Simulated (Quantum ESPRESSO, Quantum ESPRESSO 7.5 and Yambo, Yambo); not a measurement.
# A GW chain in Yambo: RbCl (Fm-3m)

Wanted: ground state, empty states, screening and self-energy for RbCl (Fm-3m).

Program: Quantum ESPRESSO 7.5 and Yambo 5.3.0. Level of theory: PBE and many-body steps on it, plane waves. Results are calculated unless marked as measured.

### Step 1. The starting structure

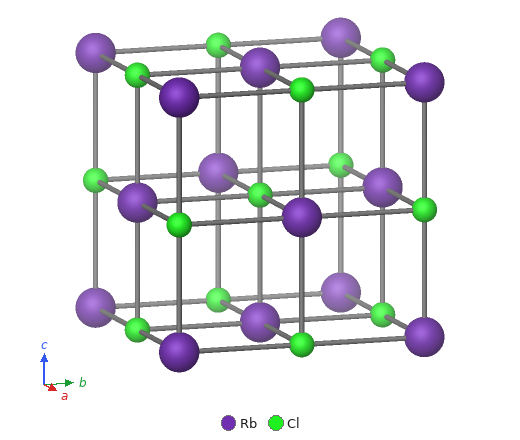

The starting structure, seen slightly off an axis (rubidium purple, chlorine green). This picture shows the conventional cell, with its axes. Some periodic images of atoms are drawn too.

The cell and positions come from the Crystallography Open Database and are kept as given unless a step says otherwise.

### Step 2. Ground state

This step: Quantum ESPRESSO 7.5; DFT, PBE, plane waves, norm-conserving pseudopotentials.

The ground-state density comes first.

The input, pw.in:

```
&control
  calculation = 'scf'
  prefix = 'x'
  outdir = 'o'
  pseudo_dir = 'pseudo'
/
&system
  ibrav = 0
  nat = 2
  ntyp = 2
  ecutwfc = 50.0
  nbnd = 13
  force_symmorphic = .true.
/
&electrons
  conv_thr = 1e-10
  electron_maxstep = 80
  mixing_beta = 0.5
/
ATOMIC_SPECIES
  Rb 85.468 Rb.upf
  Cl 35.45 Cl.upf
CELL_PARAMETERS angstrom
  -0.0000000000 3.2895000000 3.2895000000
  3.2895000000 -0.0000000000 3.2895000000
  3.2895000000 3.2895000000 -0.0000000000
ATOMIC_POSITIONS crystal
  Rb 0.0000000000 0.0000000000 0.0000000000
  Cl 0.5000000000 0.5000000000 0.5000000000
K_POINTS automatic
  6 6 6 0 0 0
```

On the command line:

```
OMP_NUM_THREADS=1 mpirun -n 4 pw.x -nk 4 -in pw.in > pw.out
```

What it wrote:

```text
Program PWSCF v.7.5 starts

     This program is part of the open-source Quantum ESPRESSO suite
     for quantum simulation of materials; please cite
         "P. Giannozzi et al., J. Phys.:Condens. Matter 21 395502 (2009);
         "P. Giannozzi et al., J. Phys.:Condens. Matter 29 465901 (2017);
         "P. Giannozzi et al., J. Chem. Phys. 152 154105 (2020);
     in publications or presentations arising from this work. More details at
     Message from routine setup:
     using ibrav=0 with symmetry is DISCOURAGED, use correct ibrav instead

     G-vector sticks info

     bravais-lattice index     =            0
     lattice parameter (alat)  =       8.7911  a.u.
     unit-cell volume          =     480.4147 (a.u.)^3
     number of atoms/cell      =            2
     number of atomic types    =            2
     number of electrons       =        16.00
     number of Kohn-Sham states=           13
     kinetic-energy cutoff     =      50.0000  Ry
     charge density cutoff     =     200.0000  Ry
     scf convergence threshold =      1.0E-10
     mixing beta               =       0.5000
     number of iterations used =            8  plain     mixing
     Exchange-correlation= PBE
                           (   1   4   3   4   0   0   0)

     celldm(1)=   8.791111  celldm(2)=   0.000000  celldm(3)=   0.000000
     celldm(4)=   0.000000  celldm(5)=   0.000000  celldm(6)=   0.000000

     crystal axes: (cart. coord. in units of alat)
               a(1) = (  -0.000000   0.707107   0.707107 )
               a(2) = (   0.707107  -0.000000   0.707107 )
               a(3) = (   0.707107   0.707107  -0.000000 )

     reciprocal axes: (cart. coord. in units 2 pi/alat)
               b(1) = ( -0.707107  0.707107  0.707107 )
               b(2) = (  0.707107 -0.707107  0.707107 )
               b(3) = (  0.707107  0.707107 -0.707107 )
     Pseudo is Norm-conserving + core correction, Zval =  9.0
     Generated using ONCVPSP code by D. R. Hamann
     Using radial grid of 2308 points,  6 beta functions with:
     Pseudo is Norm-conserving + core correction, Zval =  7.0
     Generated using ONCVPSP code by D. R. Hamann
     Using radial grid of 1028 points,  6 beta functions with:
     Rb                9.00    85.46800     Rb( 1.00)
     Cl                7.00    35.45000     Cl( 1.00)

     48 Sym. Ops., with inversion, found

   Cartesian axes

     site n.     atom                  positions (alat units)
         1        Rb     tau(   1) = (   0.0000000   0.0000000   0.0000000  )
         2        Cl     tau(   2) = (   0.7071068   0.7071068   0.7071068  )

     number of k points=    16
                       cart. coord. in units 2pi/alat
        k(    1) = (   0.0000000   0.0000000   0.0000000), wk =   0.0092593
        k(    2) = (   0.1178511   0.1178511  -0.1178511), wk =   0.0740741
        k(    3) = (   0.2357023   0.2357023  -0.2357023), wk =   0.0740741
        k(    4) = (  -0.3535534  -0.3535534   0.3535534), wk =   0.0370370
        k(    5) = (   0.2357023   0.0000000  -0.0000000), wk =   0.0555556
        k(    6) = (   0.3535534   0.1178511  -0.1178511), wk =   0.2222222
        k(    7) = (  -0.2357023  -0.4714045   0.4714045), wk =   0.2222222
        k(    8) = (  -0.1178511  -0.3535534   0.3535534), wk =   0.2222222
        k(    9) = (   0.0000000  -0.2357023   0.2357023), wk =   0.1111111
        k(   10) = (   0.4714045   0.0000000  -0.0000000), wk =   0.0555556
     [... 4 further rows ...]
        k(   15) = (  -0.1178511  -0.3535534   0.5892557), wk =   0.2222222
        k(   16) = (  -0.7071068   0.2357023   0.0000000), wk =   0.1111111

     Dense  grid:    22995 G-vectors     FFT dimensions: (  40,  40,  40)

     Initial potential from superposition of free atoms

     starting charge      15.9752, renormalised to      16.0000
     Starting wfcs are    9 randomized atomic wfcs +    4 random wfcs

     per-process dynamical memory:    20.0 Mb

     Self-consistent Calculation

     iteration #  1     ecut=    50.00 Ry     beta= 0.50

     Threshold (ethr) on eigenvalues was too large:
     Diagonalizing with lowered threshold

     total energy              =     -87.21609504 Ry
     estimated scf accuracy    <       0.08357746 Ry

     iteration #  2     ecut=    50.00 Ry     beta= 0.50

     total energy              =     -87.23528009 Ry
     estimated scf accuracy    <       0.00477331 Ry

     iteration #  3     ecut=    50.00 Ry     beta= 0.50

     total energy              =     -87.23612602 Ry
     estimated scf accuracy    <       0.00103481 Ry

     iteration #  4     ecut=    50.00 Ry     beta= 0.50

     total energy              =     -87.23621833 Ry
     estimated scf accuracy    <       0.00001940 Ry

     iteration #  5     ecut=    50.00 Ry     beta= 0.50

     total energy              =     -87.23622639 Ry
     estimated scf accuracy    <       0.00000308 Ry

     iteration #  6     ecut=    50.00 Ry     beta= 0.50

     total energy              =     -87.23622752 Ry
     estimated scf accuracy    <       0.00000032 Ry

     iteration #  7     ecut=    50.00 Ry     beta= 0.50

     total energy              =     -87.23622759 Ry
     estimated scf accuracy    <          1.4E-09 Ry

     iteration #  8     ecut=    50.00 Ry     beta= 0.50

     total energy              =     -87.23622760 Ry
     estimated scf accuracy    <          2.7E-09 Ry

     iteration #  9     ecut=    50.00 Ry     beta= 0.50

     End of self-consistent calculation

          k = 0.0000 0.0000 0.0000 (  2837 PWs)   bands (ev):

   -22.8688 -10.9397  -6.9125  -6.9125  -6.9125   1.0595   1.0595   1.0595
     6.0622   9.0467   9.0467   9.0467  10.0184

          k = 0.1179 0.1179-0.1179 (  2836 PWs)   bands (ev):

   -22.8649 -10.9556  -6.9156  -6.9156  -6.9057   0.8038   0.9702   0.9702
     6.6828   8.8772   9.3906   9.3906  10.4238

          k = 0.2357 0.2357-0.2357 (  2872 PWs)   bands (ev):

   -22.8569 -10.9871  -6.9217  -6.9217  -6.8925   0.3809   0.8016   0.8016
     8.0194   8.8736  10.3417  10.3417  11.4529

          k =-0.3536-0.3536 0.3536 (  2884 PWs)   bands (ev):

     [... further k-points ...]

     highest occupied, lowest unoccupied level (ev):     1.0595    6.0622

!    total energy              =     -87.23622760 Ry
     estimated scf accuracy    <          6.5E-11 Ry

     The total energy is the sum of the following terms:
     one-electron contribution =     -20.86954624 Ry
     hartree contribution      =      15.81904037 Ry
     xc contribution           =     -23.20016521 Ry
     ewald contribution        =     -58.98555651 Ry

     convergence has been achieved in   9 iterations

     XML data file, charge density, pseudopotentials, collected wavefunctions

=------------------------------------------------------------------------------=
   JOB DONE.
=------------------------------------------------------------------------------=
```

Run time: 3.4 s. Hardware: 4 MPI ranks of Arm Neoverse V2, shared host; peak memory 0.23 GiB.

This step gave:

```yaml
total_energy: -1186.9093 eV
gap: 5.003 eV
k_of_the_valence_top: 0, 0, 0
k_of_the_conduction_bottom: 0, 0, 0
least_direct_gap: 5.003 eV
```

The gap is direct, at Γ.

### Step 3. Bands along the symmetry lines

Levels along a band path, at the cheap level, show where the edges lie and whether the meshes to come will hold them.

The input, pw.in:

```
&control
  calculation = 'bands'
  prefix = 'x'
  outdir = 'o'
  pseudo_dir = 'pseudo'
/
&system
  ibrav = 0
  nat = 2
  ntyp = 2
  ecutwfc = 50.0
  nbnd = 14
  force_symmorphic = .true.
/
&electrons
  conv_thr = 1e-9
  electron_maxstep = 80
  diago_full_acc = .true.
  diago_thr_init = 5e-6
/
ATOMIC_SPECIES
  Rb 85.468 Rb.upf
  Cl 35.45 Cl.upf
CELL_PARAMETERS angstrom
  -0.0000000000 3.2895000000 3.2895000000
  3.2895000000 -0.0000000000 3.2895000000
  3.2895000000 3.2895000000 -0.0000000000
ATOMIC_POSITIONS crystal
  Rb 0.0000000000 0.0000000000 0.0000000000
  Cl 0.5000000000 0.5000000000 0.5000000000
K_POINTS crystal
  50
  0.00000000 0.00000000 0.00000000 1
  0.06250000 0.00000000 0.06250000 1
  0.12500000 0.00000000 0.12500000 1
  0.18750000 0.00000000 0.18750000 1
  0.25000000 0.00000000 0.25000000 1
  0.31250000 0.00000000 0.31250000 1
  0.37500000 0.00000000 0.37500000 1
  0.43750000 0.00000000 0.43750000 1
  0.50000000 0.00000000 0.50000000 1
  0.51562500 0.03125000 0.51562500 1
  0.53125000 0.06250000 0.53125000 1
  0.54687500 0.09375000 0.54687500 1
  0.56250000 0.12500000 0.56250000 1
  0.57812500 0.15625000 0.57812500 1
  0.59375000 0.18750000 0.59375000 1
  0.60937500 0.21875000 0.60937500 1
  0.62500000 0.25000000 0.62500000 1
  0.37500000 0.37500000 0.75000000 1
  0.32812500 0.32812500 0.65625000 1
  0.28125000 0.28125000 0.56250000 1
  0.23437500 0.23437500 0.46875000 1
  0.18750000 0.18750000 0.37500000 1
  0.14062500 0.14062500 0.28125000 1
  0.09375000 0.09375000 0.18750000 1
  0.04687500 0.04687500 0.09375000 1
  0.00000000 0.00000000 0.00000000 1
  0.06250000 0.06250000 0.06250000 1
  0.12500000 0.12500000 0.12500000 1
  0.18750000 0.18750000 0.18750000 1
  0.25000000 0.25000000 0.25000000 1
  0.31250000 0.31250000 0.31250000 1
  0.37500000 0.37500000 0.37500000 1
  0.43750000 0.43750000 0.43750000 1
  0.50000000 0.50000000 0.50000000 1
  0.50000000 0.46875000 0.53125000 1
  0.50000000 0.43750000 0.56250000 1
  0.50000000 0.40625000 0.59375000 1
  0.50000000 0.37500000 0.62500000 1
  0.50000000 0.34375000 0.65625000 1
  0.50000000 0.31250000 0.68750000 1
  0.50000000 0.28125000 0.71875000 1
  0.50000000 0.25000000 0.75000000 1
  0.50000000 0.21875000 0.71875000 1
  0.50000000 0.18750000 0.68750000 1
  0.50000000 0.15625000 0.65625000 1
  0.50000000 0.12500000 0.62500000 1
  0.50000000 0.09375000 0.59375000 1
  0.50000000 0.06250000 0.56250000 1
  0.50000000 0.03125000 0.53125000 1
  0.50000000 0.00000000 0.50000000 1
```

What it wrote:

```text
[banner, memory and clock lines left out]
Program PWSCF v.7.5 starts

     Atomic positions and unit cell read from directory:
     o/x.save/

     Message from routine setup:
     using ibrav=0 with symmetry is DISCOURAGED, use correct ibrav instead

     G-vector sticks info

     bravais-lattice index     =            0
     lattice parameter (alat)  =       8.7911  a.u.
     unit-cell volume          =     480.4147 (a.u.)^3
     number of atoms/cell      =            2
     number of atomic types    =            2
     number of electrons       =        16.00
     number of Kohn-Sham states=           14
     kinetic-energy cutoff     =      50.0000  Ry
     charge density cutoff     =     200.0000  Ry
     Exchange-correlation= PBE
                           (   1   4   3   4   0   0   0)

     celldm(1)=   8.791111  celldm(2)=   0.000000  celldm(3)=   0.000000
     celldm(4)=   0.000000  celldm(5)=   0.000000  celldm(6)=   0.000000

     crystal axes: (cart. coord. in units of alat)
               a(1) = (  -0.000000   0.707107   0.707107 )
               a(2) = (   0.707107  -0.000000   0.707107 )
               a(3) = (   0.707107   0.707107  -0.000000 )

     reciprocal axes: (cart. coord. in units 2 pi/alat)
               b(1) = ( -0.707107  0.707107  0.707107 )
               b(2) = (  0.707107 -0.707107  0.707107 )
               b(3) = (  0.707107  0.707107 -0.707107 )
     Pseudo is Norm-conserving + core correction, Zval =  9.0
     Generated using ONCVPSP code by D. R. Hamann
     Using radial grid of 2308 points,  6 beta functions with:
     Pseudo is Norm-conserving + core correction, Zval =  7.0
     Generated using ONCVPSP code by D. R. Hamann
     Using radial grid of 1028 points,  6 beta functions with:
     Rb                9.00    85.46800     Rb( 1.00)
     Cl                7.00    35.45000     Cl( 1.00)

     48 Sym. Ops., with inversion, found

   Cartesian axes

     site n.     atom                  positions (alat units)
         1        Rb     tau(   1) = (   0.0000000   0.0000000   0.0000000  )
         2        Cl     tau(   2) = (   0.7071068   0.7071068   0.7071068  )

     number of k points=    50
                       cart. coord. in units 2pi/alat
        k(    1) = (   0.0000000   0.0000000   0.0000000), wk =   0.0400000
        k(    2) = (   0.0000000   0.0883883   0.0000000), wk =   0.0400000
        k(    3) = (   0.0000000   0.1767767   0.0000000), wk =   0.0400000
[...]
[... 38 further rows ...]
        k(   49) = (   0.0441942   0.7071068   0.0000000), wk =   0.0400000
        k(   50) = (   0.0000000   0.7071068   0.0000000), wk =   0.0400000

     Dense  grid:    22995 G-vectors     FFT dimensions: (  40,  40,  40)

     The potential is recalculated from file :
     o/x.save/charge-density

     Starting wfcs are    9 randomized atomic wfcs +    5 random wfcs

     Band Structure Calculation

     End of band structure calculation

          k = 0.0000 0.0000 0.0000 (  2837 PWs)   bands (ev):

   -22.8688 -10.9398  -6.9124  -6.9124  -6.9124   1.0594   1.0594   1.0594
     6.0622   9.0467   9.0467   9.0467  10.0184  10.0184

          k = 0.0000 0.0884 0.0000 (  2822 PWs)   bands (ev):

   -22.8680 -10.9429  -6.9162  -6.9162  -6.9054   0.9838   1.0528   1.0528
     6.1848   8.9286   9.1488   9.1488  10.0511  10.1417

          k = 0.0000 0.1768 0.0000 (  2834 PWs)   bands (ev):

   -22.8657 -10.9495  -6.9271  -6.9271  -6.8924   0.8072   1.0352   1.0352
     6.5064   8.6380   9.4489   9.4489  10.1468  10.4874

          k =-0.0000 0.2652 0.0000 (  2858 PWs)   bands (ev):

[...]
k = 0.0000 0.4419-0.0000 (  2866 PWs)   bands (ev):

[...]
k =-0.0000 0.5303 0.0000 (  2870 PWs)   bands (ev):

[...]
k = 0.0000 0.6187-0.0000 (  2866 PWs)   bands (ev):

[...]
k = 0.4640 0.4640-0.0000 (  2878 PWs)   bands (ev):

[...]
k = 0.3315 0.3315-0.0000 (  2862 PWs)   bands (ev):

[...]
k = 0.3094 0.7071-0.0000 (  2860 PWs)   bands (ev):

[...]
k = 0.2210 0.7071-0.0000 (  2868 PWs)   bands (ev):

[...]
k = 0.1768 0.7071-0.0000 (  2874 PWs)   bands (ev):

[...]
k = 0.0442 0.7071 0.0000 (  2884 PWs)   bands (ev):

   -22.8484 -10.8933  -7.1685  -7.0150  -7.0092   0.7411   0.9447   0.9549
     7.2917   9.1605  10.7217  11.1302  11.4117  12.8128

          k = 0.0000 0.7071 0.0000 (  2874 PWs)   bands (ev):

   -22.8484 -10.8921  -7.1700  -7.0135  -7.0135   0.7400   0.9582   0.9582
     7.2658   9.1266  10.7767  11.1044  11.4346  12.7855

     XML data file, pseudopotentials, collected wavefunctions
```

The job ended after 3.9 s (4 MPI ranks; peak memory 0.21 GiB; 15 s of CPU time).

Numbers from this step:

| Item | Value |
| --- | --- |
| gap | 5.003 eV |
| k of the valence top | 0, 0, 0 |
| k of the conduction bottom | 0, 0, 0 |
| least direct gap | 5.003 eV |

The gap is 5.003 eV, as in the run before at this level.

Electronic bands along the path, in eV, zero at the top of the highest filled band; v1 is the highest filled band, c1 the lowest empty one:

```tsv
point	v4	v3	v2	v1	c1	c2	c3	c4
Γ	-7.97	0.00	0.00	0.00	5.00	7.99	7.99	7.99
X	-8.07	-0.32	-0.10	-0.10	6.21	8.07	9.72	10.04
U	-8.03	-0.40	-0.28	-0.22	6.95	8.71	9.06	9.75
jump to K	-8.03	-0.40	-0.28	-0.22	6.95	8.71	9.06	9.75
Γ	-7.97	0.00	0.00	0.00	5.00	7.99	7.99	7.99
L	-7.95	-0.86	-0.34	-0.34	7.75	7.98	10.16	10.16
W	-7.96	-0.44	-0.24	-0.24	7.67	7.67	9.34	9.37
X	-8.07	-0.32	-0.10	-0.10	6.21	8.07	9.72	10.04
```

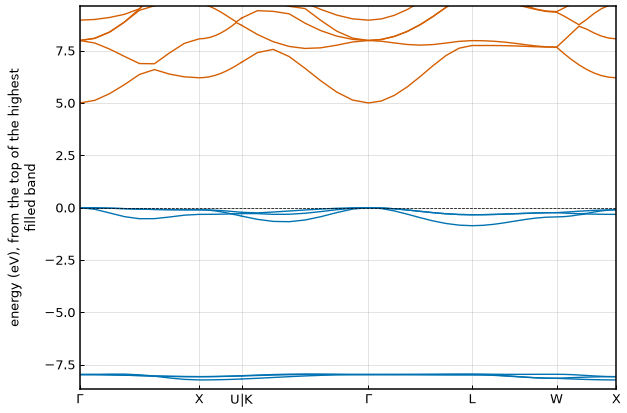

Electronic bands along the path; lines of filled and empty bands in two colours.

### Step 4. Empty states on the mesh, 4×4×4 mesh, 169 bands

The sums over transitions need many empty states on a uniform mesh; this step solves for them.

The input, pw.in:

```
&control
  calculation = 'nscf'
  prefix = 'x'
  outdir = 'o'
  pseudo_dir = 'pseudo'
/
&system
  ibrav = 0
  nat = 2
  ntyp = 2
  ecutwfc = 50.0
  nbnd = 169
  force_symmorphic = .true.
/
&electrons
  conv_thr = 1e-9
  electron_maxstep = 80
  diago_full_acc = .true.
  diago_thr_init = 5e-6
/
ATOMIC_SPECIES
  Rb 85.468 Rb.upf
  Cl 35.45 Cl.upf
CELL_PARAMETERS angstrom
  -0.0000000000 3.2895000000 3.2895000000
  3.2895000000 -0.0000000000 3.2895000000
  3.2895000000 3.2895000000 -0.0000000000
ATOMIC_POSITIONS crystal
  Rb 0.0000000000 0.0000000000 0.0000000000
  Cl 0.5000000000 0.5000000000 0.5000000000
K_POINTS automatic
  4 4 4 0 0 0
```

What it wrote:

```text
[banner, memory and clock lines left out]
Program PWSCF v.7.5 starts

     Atomic positions and unit cell read from directory:
     o/x.save/

     Message from routine setup:
     using ibrav=0 with symmetry is DISCOURAGED, use correct ibrav instead

     G-vector sticks info

     bravais-lattice index     =            0
     lattice parameter (alat)  =       8.7911  a.u.
     unit-cell volume          =     480.4147 (a.u.)^3
     number of atoms/cell      =            2
     number of atomic types    =            2
     number of electrons       =        16.00
     number of Kohn-Sham states=          169
     kinetic-energy cutoff     =      50.0000  Ry
     charge density cutoff     =     200.0000  Ry
     Exchange-correlation= PBE
                           (   1   4   3   4   0   0   0)

     celldm(1)=   8.791111  celldm(2)=   0.000000  celldm(3)=   0.000000
     celldm(4)=   0.000000  celldm(5)=   0.000000  celldm(6)=   0.000000

     crystal axes: (cart. coord. in units of alat)
               a(1) = (  -0.000000   0.707107   0.707107 )
               a(2) = (   0.707107  -0.000000   0.707107 )
               a(3) = (   0.707107   0.707107  -0.000000 )

     reciprocal axes: (cart. coord. in units 2 pi/alat)
               b(1) = ( -0.707107  0.707107  0.707107 )
               b(2) = (  0.707107 -0.707107  0.707107 )
               b(3) = (  0.707107  0.707107 -0.707107 )
     Pseudo is Norm-conserving + core correction, Zval =  9.0
     Generated using ONCVPSP code by D. R. Hamann
     Using radial grid of 2308 points,  6 beta functions with:
     Pseudo is Norm-conserving + core correction, Zval =  7.0
     Generated using ONCVPSP code by D. R. Hamann
     Using radial grid of 1028 points,  6 beta functions with:
     Rb                9.00    85.46800     Rb( 1.00)
     Cl                7.00    35.45000     Cl( 1.00)

     48 Sym. Ops., with inversion, found

   Cartesian axes

     site n.     atom                  positions (alat units)
         1        Rb     tau(   1) = (   0.0000000   0.0000000   0.0000000  )
         2        Cl     tau(   2) = (   0.7071068   0.7071068   0.7071068  )

     number of k points=     8
                       cart. coord. in units 2pi/alat
        k(    1) = (   0.0000000   0.0000000   0.0000000), wk =   0.0312500
        k(    2) = (   0.1767767   0.1767767  -0.1767767), wk =   0.2500000
        k(    3) = (  -0.3535534  -0.3535534   0.3535534), wk =   0.1250000
[...]
k(    7) = (  -0.7071068   0.0000000   0.0000000), wk =   0.0937500
        k(    8) = (  -0.7071068   0.3535534   0.0000000), wk =   0.1875000

     Dense  grid:    22995 G-vectors     FFT dimensions: (  40,  40,  40)

     The potential is recalculated from file :
     o/x.save/charge-density

     Starting wfcs are    9 randomized atomic wfcs +  160 random wfcs

     Band Structure Calculation

     End of band structure calculation

          k = 0.0000 0.0000 0.0000 (  2837 PWs)   bands (ev):

   -22.8688 -10.9398  -6.9124  -6.9124  -6.9124   1.0594   1.0594   1.0594
     6.0622   9.0467   9.0467   9.0467  10.0184  10.0184  13.1512  17.8235
    17.8235  17.8235  19.2778  19.2778  19.2778  20.6412  20.6412  20.7040
[...]
[... 10 further rows ...]
[...]
95.5395

          k = 0.1768 0.1768-0.1768 (  2872 PWs)   bands (ev):

[...]
[... 10 further rows ...]
[...]
98.4239

          k =-0.3536-0.3536 0.3536 (  2884 PWs)   bands (ev):

[...]
52.4359  52.7391  55.5416  55.5416  56.5941  56.5941  56.8738  56.8738
     [... 10 further rows ...]
    94.7462  94.7462  94.8228  95.1844  95.8485  95.8485  98.0613  98.0613
    98.0763

          k = 0.3536 0.0000 0.0000 (  2858 PWs)   bands (ev):

     [... further k-points ...]

     highest occupied, lowest unoccupied level (ev):     1.0594    6.0622

     XML data file, pseudopotentials, collected wavefunctions
```

Run time: 9.7 s. Hardware: 4 MPI ranks; peak memory 0.36 GiB; 39 s of CPU time.

This step gave:

```yaml
gap: 5.003 eV
k_of_the_valence_top: 0, 0, 0
k_of_the_conduction_bottom: 0, 0, 0
least_direct_gap: 5.003 eV
k_points_computed: 8
lowest_point_of_the_top_converged_band_above_the_valence_top: 94.4800 eV
```

On this mesh the gap is 5.003 eV.

(Continued in part 2 of 2.)

[Paths, hosts, dates, memory and timing lines, banners, echoed tables and standing remarks are left out of the program output.]

[Logs are printed without paths, hosts, clocks, repeated set-up lines and the standing remarks that a program may print on its own settings, such as how far it seeks lower states.]

[Runs of the session that timed out or met a known fault of the program may be left out.]

[Hosts, paths, dates, database ids (printed as entryN), source tags and the programs' standing remarks are cut or masked in the printed files.]
